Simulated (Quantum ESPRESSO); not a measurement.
**Grüneisen parameters and expansion of HfO2 (P2_1/c)**

Wanted: mode Grüneisen parameters of HfO2 and a free-energy fit over volumes.

Calculated with Quantum ESPRESSO 7.5; DFT PBEsol, scalar-relativistic, plane waves, GBRV ultrasoft pseudopotentials.

## (1) Set-up

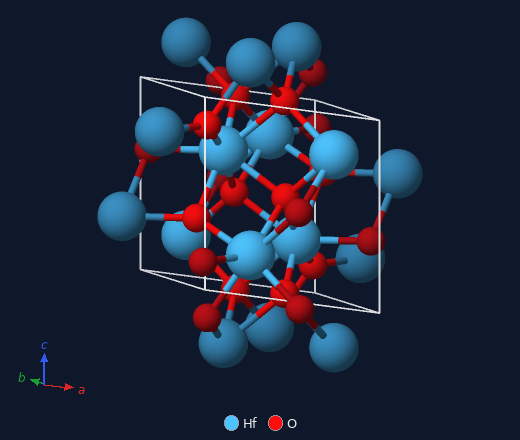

The starting structure, seen slightly off an axis (hafnium blue, oxygen red). Some periodic images of atoms are drawn too.

## (2) A first coarse run

Before spending time, one coarse run tells the gap and the pressure of the starting cell.

Input file probe.in:

```
 &control
    calculation='scf',
    prefix='x',
    outdir='./tmp',
    pseudo_dir='./pseudo',
    tprnfor=.true.,
    tstress=.true.,
    verbosity='high',
 /
 &system
    ibrav=0,
    nat=12,
    ntyp=2,
    ecutwfc=45.0,
    ecutrho=270.0,
    occupations='smearing',
    smearing='gaussian',
    degauss=0.01,
 /
 &electrons
    conv_thr=1.0d-07,
    mixing_beta=0.7,
    electron_maxstep=100,
 /
ATOMIC_SPECIES
 Hf    178.4900  Hf.upf
 O      15.9990  O.upf
CELL_PARAMETERS angstrom
     5.118000000    0.000000000    0.000000000
     0.000000000    5.185700000    0.000000000
    -0.858663060    0.000000000    5.213867141
ATOMIC_POSITIONS crystal
 Hf     0.275500000   0.039700000   0.208000000
 Hf     0.724500000   0.539700000   0.292000000
 Hf     0.724500000   0.960300000   0.792000000
 Hf     0.275500000   0.460300000   0.708000000
 O      0.448700000   0.758100000   0.480100000
 O      0.551300000   0.258100000   0.019900000
 O      0.551300000   0.241900000   0.519900000
 O      0.448700000   0.741900000   0.980100000
 O      0.074200000   0.331600000   0.346700000
 O      0.925800000   0.831600000   0.153300000
 O      0.925800000   0.668400000   0.653300000
 O      0.074200000   0.168400000   0.846700000
K_POINTS automatic
 4 4 4 0 0 0
```

Started as:

```bash
> OMP_NUM_THREADS=1 mpirun -n 8 pw.x -nk 8 -in probe.in > probe.out
```

Output:

```text
Program PWSCF v.7.5

     This program is part of the open-source Quantum ESPRESSO suite
     for quantum simulation of materials; please cite
         "P. Giannozzi et al., J. Phys.:Condens. Matter 21 395502 (2009);
         "P. Giannozzi et al., J. Phys.:Condens. Matter 29 465901 (2017);
         "P. Giannozzi et al., J. Chem. Phys. 152 154105 (2020);
     in publications or presentations arising from this work. More details at

     Message from routine setup:
     using ibrav=0 with symmetry is DISCOURAGED, use correct ibrav instead

     G-vector sticks info
     --------------------
     sticks:   dense  smooth     PW     G-vecs:    dense   smooth      PW
     Sum        2033    1361    401                69983    38075    6145

     Using Slab Decomposition

     bravais-lattice index     =            0
     lattice parameter (alat)  =       9.6716  a.u.
     unit-cell volume          =     933.8223 (a.u.)^3
     number of atoms/cell      =           12
     number of atomic types    =            2
     number of electrons       =        96.00
     number of Kohn-Sham states=           58
     kinetic-energy cutoff     =      45.0000  Ry
     charge density cutoff     =     270.0000  Ry
     scf convergence threshold =      1.0E-07
     mixing beta               =       0.7000
     number of iterations used =            8  plain     mixing
     Exchange-correlation= SLA  PW   PSX  PSC
                           (   1   4  10   8   0   0   0)

     celldm(1)=   9.671618  celldm(2)=   0.000000  celldm(3)=   0.000000
     celldm(4)=   0.000000  celldm(5)=   0.000000  celldm(6)=   0.000000

     crystal axes: (cart. coord. in units of alat)
               a(1) = (   1.000000   0.000000   0.000000 )
               a(2) = (   0.000000   1.013228   0.000000 )
               a(3) = (  -0.167773   0.000000   1.018731 )

     reciprocal axes: (cart. coord. in units 2 pi/alat)
               b(1) = (  1.000000 -0.000000  0.164688 )
               b(2) = (  0.000000  0.986945 -0.000000 )
               b(3) = (  0.000000  0.000000  0.981613 )

     PseudoPot. # 1 for Hf read from file:
     ./pseudo/Hf.upf
     Pseudo is Ultrasoft + core correction, Zval = 12.0
     Using radial grid of  921 points,  8 beta functions with:
                l(1) =   0
                l(2) =   0
                l(3) =   0
                l(4) =   1
                l(5) =   1
                l(6) =   2
                l(7) =   2
                l(8) =   3
     Q(r) pseudized with  6 coefficients,  rinner =    1.200   1.200   1.200
                                                       1.200   1.200   1.200
                                                       1.200

     PseudoPot. # 2 for O  read from file:
     ./pseudo/O.upf
     Pseudo is Ultrasoft + core correction, Zval =  6.0
     Using radial grid of  737 points,  5 beta functions with:
                l(1) =   0
                l(2) =   0
                l(3) =   1
                l(4) =   1
                l(5) =   2
     Q(r) pseudized with  8 coefficients,  rinner =    0.900   0.900   0.900
                                                       0.900   0.900

     atomic species   valence    mass     pseudopotential
     Hf               12.00   178.49000     Hf( 1.00)
     O                 6.00    15.99900     O ( 1.00)

      4 Sym. Ops., with inversion, found ( 2 have fractional translation)

                                    s                        frac. trans.

      isym =  1     identity

 cryst.   s( 1) = (     1          0          0      )
                  (     0          1          0      )
                  (     0          0          1      )

 cart.    s( 1) = (  1.0000000  0.0000000  0.0000000 )
                  (  0.0000000  1.0000000  0.0000000 )
                  (  0.0000000  0.0000000  1.0000000 )

      isym =  2     180 deg rotation - cart. axis [0,1,0]

 cryst.   s( 2) = (    -1          0          0      )    f =(  0.0000000 )
                  (     0          1          0      )       (  0.5000000 )
                  (     0          0         -1      )       ( -0.5000000 )

 cart.    s( 2) = ( -1.0000000  0.0000000 -0.0000000 )    f =(  0.0838866 )
                  (  0.0000000  1.0000000  0.0000000 )       (  0.5066139 )
                  (  0.0000000  0.0000000 -1.0000000 )       ( -0.5093657 )

      isym =  3     inversion

 cryst.   s( 3) = (    -1          0          0      )
                  (     0         -1          0      )
                  (     0          0         -1      )

 cart.    s( 3) = ( -1.0000000  0.0000000 -0.0000000 )
                  (  0.0000000 -1.0000000  0.0000000 )
                  (  0.0000000  0.0000000 -1.0000000 )

      isym =  4     inv. 180 deg rotation - cart. axis [0,1,0]

 cryst.   s( 4) = (     1          0          0      )    f =(  0.0000000 )
                  (     0         -1          0      )       (  0.5000000 )
                  (     0          0          1      )       ( -0.5000000 )

 cart.    s( 4) = (  1.0000000  0.0000000  0.0000000 )    f =(  0.0838866 )
                  (  0.0000000 -1.0000000  0.0000000 )       (  0.5066139 )
                  (  0.0000000  0.0000000  1.0000000 )       ( -0.5093657 )

   Cartesian axes

     site n.     atom                  positions (alat units)
         1        Hf     tau(   1) = (   0.2406032   0.0402251   0.2118961  )
         2        Hf     tau(   2) = (   0.6755102   0.5468391   0.2974696  )
         3        Hf     tau(   3) = (   0.5916237   0.9730027   0.8068352  )
         4        Hf     tau(   4) = (   0.1567166   0.4663888   0.7212618  )
         5        O      tau(   5) = (   0.3681521   0.7681280   0.4890929  )
         6        O      tau(   6) = (   0.5479613   0.2615141   0.0202728  )
         7        O      tau(   7) = (   0.4640747   0.2450998   0.5296384  )
         8        O      tau(   8) = (   0.2842655   0.7517137   0.9984586  )
         9        O      tau(   9) = (   0.0160330   0.3359863   0.3531942  )
        10        O      tau(  10) = (   0.9000804   0.8426003   0.1561715  )
        11        O      tau(  11) = (   0.8161938   0.6772415   0.6655372  )
        12        O      tau(  12) = (  -0.0678535   0.1706276   0.8625598  )

   Crystallographic axes

     site n.     atom                  positions (cryst. coord.)
         1        Hf     tau(   1) = (  0.2755000  0.0397000  0.2080000  )
         2        Hf     tau(   2) = (  0.7245000  0.5397000  0.2920000  )
         3        Hf     tau(   3) = (  0.7245000  0.9603000  0.7920000  )
[...]
k = 0.2500-0.4935 0.2866 (  4750 PWs)   bands (ev):

[...]
k = 0.2500-0.4935-0.4496 (  4744 PWs)   bands (ev):

[...]
k = 0.2500-0.4935-0.2042 (  4762 PWs)   bands (ev):

[...]
k =-0.5000 0.0000-0.0823 (  4766 PWs)   bands (ev):

[...]
k =-0.5000 0.0000 0.1631 (  4767 PWs)   bands (ev):

[...]
occupation numbers
[...]
k =-0.5000 0.0000-0.5732 (  4744 PWs)   bands (ev):

[...]
occupation numbers
[...]
k =-0.5000 0.2467-0.0823 (  4766 PWs)   bands (ev):

[...]
occupation numbers
[...]
k =-0.5000 0.2467 0.1631 (  4755 PWs)   bands (ev):

[...]
occupation numbers
[...]
k =-0.5000 0.2467-0.5732 (  4764 PWs)   bands (ev):

[...]
17.2928  17.2928

     occupation numbers
[...]
0.0000   0.0000

          k =-0.5000-0.4935-0.0823 (  4752 PWs)   bands (ev):

[...]
17.1489  17.1489

     occupation numbers
[...]
0.0000   0.0000

          k =-0.5000-0.4935 0.1631 (  4754 PWs)   bands (ev):

[...]
17.3021  17.3021

     occupation numbers
[...]
0.0000   0.0000

          k =-0.5000-0.4935-0.5732 (  4736 PWs)   bands (ev):

[...]
15.1739  15.1739  15.8785  15.8785  16.2821  16.2821  16.6820  16.6820
    17.5871  17.5872

     occupation numbers
     1.0000   1.0000   1.0000   1.0000   1.0000   1.0000   1.0000   1.0000
     1.0000   1.0000   1.0000   1.0000   1.0000   1.0000   1.0000   1.0000
     1.0000   1.0000   1.0000   1.0000   1.0000   1.0000   1.0000   1.0000
     1.0000   1.0000   1.0000   1.0000   1.0000   1.0000   1.0000   1.0000
     1.0000   1.0000   1.0000   1.0000   1.0000   1.0000   1.0000   1.0000
     1.0000   1.0000   1.0000   1.0000   1.0000   1.0000   1.0000   1.0000
     0.0000   0.0000   0.0000   0.0000   0.0000   0.0000   0.0000   0.0000
     0.0000   0.0000

     the Fermi energy is    12.7082 ev

!    total energy              =    -893.98245295 Ry
     estimated scf accuracy    <       0.00000001 Ry
     smearing contrib. (-TS)   =      -0.00000000 Ry
     internal energy E=F+TS    =    -893.98245295 Ry

     The total energy is F=E-TS. E is the sum of the following terms:
     one-electron contribution =    -139.03019317 Ry
     hartree contribution      =     124.33235410 Ry
     xc contribution           =    -359.51134751 Ry
     ewald contribution        =    -519.77326637 Ry

     convergence has been achieved in  10 iterations

     negative rho (up, down):  4.620E-01 0.000E+00

     Forces acting on atoms (cartesian axes, Ry/au):

     atom    1 type  1   force =     0.00693592    0.00219456    0.00014086
     atom    2 type  1   force =    -0.00693592    0.00219456   -0.00014086
     atom    3 type  1   force =    -0.00693592   -0.00219456   -0.00014086
     atom    4 type  1   force =     0.00693592   -0.00219456    0.00014086
     atom    5 type  2   force =    -0.00217722   -0.00147872   -0.00282737
     atom    6 type  2   force =     0.00217722   -0.00147872    0.00282737
     atom    7 type  2   force =     0.00217722    0.00147872    0.00282737
     atom    8 type  2   force =    -0.00217722    0.00147872   -0.00282737
     atom    9 type  2   force =    -0.01506377    0.00758598   -0.00263141
     atom   10 type  2   force =     0.01506377    0.00758598    0.00263141
     atom   11 type  2   force =     0.01506377   -0.00758598    0.00263141
     atom   12 type  2   force =    -0.01506377   -0.00758598   -0.00263141
     The non-local contrib.  to forces
     atom    1 type  1   force =     0.11168035   -0.02576842    0.06311395
     atom    2 type  1   force =    -0.11168035   -0.02576842   -0.06311395
     atom    3 type  1   force =    -0.11168035    0.02576842   -0.06311395
     atom    4 type  1   force =     0.11168035    0.02576842    0.06311395
[...]
The ionic contribution  to forces
[...]
The local contribution  to forces
[...]
The core correction contribution to forces
[...]
The Hubbard contrib.    to forces
[...]
The SCF correction term to forces
[...]
atom    5 type  2   force =    -0.00000041    0.00000427   -0.00000258
     atom    6 type  2   force =     0.00000041    0.00000427    0.00000258
     atom    7 type  2   force =     0.00000041   -0.00000427    0.00000258
     atom    8 type  2   force =    -0.00000041   -0.00000427   -0.00000258
     atom    9 type  2   force =    -0.00000953    0.00000257    0.00000711
     atom   10 type  2   force =     0.00000953    0.00000257   -0.00000711
     atom   11 type  2   force =     0.00000953   -0.00000257   -0.00000711
     atom   12 type  2   force =    -0.00000953   -0.00000257    0.00000711

     Total force =     0.037908     Total SCF correction =     0.000051

     Computing stress (Cartesian axis) and pressure

     negative rho (up, down):  4.620E-01 0.000E+00
          total   stress  (Ry/bohr**3)                   (kbar)     P=      -33.51
  -0.00022423   0.00000000  -0.00000375          -32.99        0.00       -0.55
   0.00000000  -0.00026843   0.00000000            0.00      -39.49        0.00
  -0.00000375   0.00000000  -0.00019074           -0.55        0.00      -28.06

     kinetic stress (kbar)  27193.56      0.00     22.39
                                0.00  27224.63      0.00
                               22.39      0.00  27203.64

     local   stress (kbar)   9813.80     -0.00  -4524.85
                               -0.00   9465.42     -0.00
                            -4524.85     -0.00   8126.29

     nonloc. stress (kbar)  -7768.12      0.00     -8.95
                                0.00  -7772.63      0.00
                               -8.95      0.00  -7754.13

     hartree stress (kbar)   6266.91     -0.00   1597.50
                               -0.00   6338.32     -0.00
                             1597.50     -0.00   6980.86

     exc-cor stress (kbar)  32836.66     -0.00      3.06
                               -0.00  32838.14      0.00
                                3.06      0.00  32836.24

     corecor stress (kbar) -40682.84      0.00     -3.19
                                0.00 -40685.19     -0.00
                               -3.19     -0.00 -40682.17

     ewald   stress (kbar) -27692.96     -0.00   2913.48
                               -0.00 -27448.17     -0.00
                             2913.48     -0.00 -26738.78

     hubbard stress (kbar)      0.00      0.00      0.00
                                0.00      0.00      0.00
[...]
DFT-D   stress (kbar)      0.00      0.00      0.00
[...]
XDM     stress (kbar)      0.00      0.00      0.00
[...]
dft-nl  stress (kbar)      0.00      0.00      0.00
                                0.00      0.00      0.00
                                0.00      0.00      0.00

     TS-vdW  stress (kbar)      0.00      0.00      0.00
                                0.00      0.00      0.00
                                0.00      0.00      0.00

     MDB     stress (kbar)      0.00      0.00      0.00
                                0.00      0.00      0.00
                                0.00      0.00      0.00

     3D-RISM stress (kbar)      0.00      0.00      0.00
                                0.00      0.00      0.00
                                0.00      0.00      0.00

     Writing all to output data dir ./tmp/x.save/ :
     XML data file, charge density, pseudopotentials, collected wavefunctions

   JOB DONE.
```

Wall time 36 s (8 MPI ranks of Arm Neoverse V1, shared host); 4.7 min of CPU time.

A gap read on the k-mesh alone can miss the band edges.

This step gave:

- volume per atom: 11.53 Å³
- pressure: -3.351 GPa
- gap on the k-mesh: 4.055 eV

Force by atom:

| atom | x (eV/Å) | y (eV/Å) | z (eV/Å) | size |
| --- | --- | --- | --- | --- |
| Hf1 | 0.178 | 0.056 | 0.004 | 0.187 |
| Hf2 | -0.178 | 0.056 | -0.004 | 0.187 |
| Hf3 | -0.178 | -0.056 | -0.004 | 0.187 |
| Hf4 | 0.178 | -0.056 | 0.004 | 0.187 |
| O5 | -0.056 | -0.038 | -0.073 | 0.099 |
| O6 | 0.056 | -0.038 | 0.073 | 0.099 |
| O7 | 0.056 | 0.038 | 0.073 | 0.099 |
| O8 | -0.056 | 0.038 | -0.073 | 0.099 |
| O9 | -0.387 | 0.195 | -0.068 | 0.439 |
| O10 | 0.387 | 0.195 | 0.068 | 0.439 |
| O11 | 0.387 | -0.195 | 0.068 | 0.439 |
| O12 | -0.387 | -0.195 | -0.068 | 0.439 |

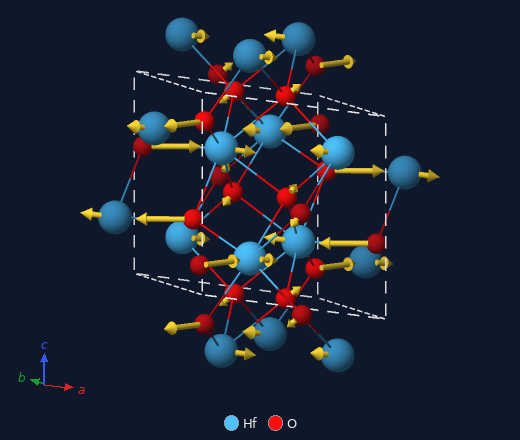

Force as arrows, the longest 0.439 eV/Å. Some periodic images of atoms are drawn too.

The start is under -3.4 GPa at this level and looks like an insulator or semiconductor on this mesh.

(Part 1 of 8 ends here.)

[Logs are printed without paths, hosts, clocks, repeated set-up lines and the standing remarks that a program may print on its own settings, such as how far it seeks lower states.]

[Hosts, paths, dates, database ids (printed as entryN), source tags and the programs' standing remarks are cut or masked in the printed files.]

[A step with changed settings may run another functional than the one named; its input shows which.]

[Pressures of single members of a volume series are the stress at the run's cutoff; with an incomplete basis they can lie off −dE/dV of the same runs, and they are not shown converged.]
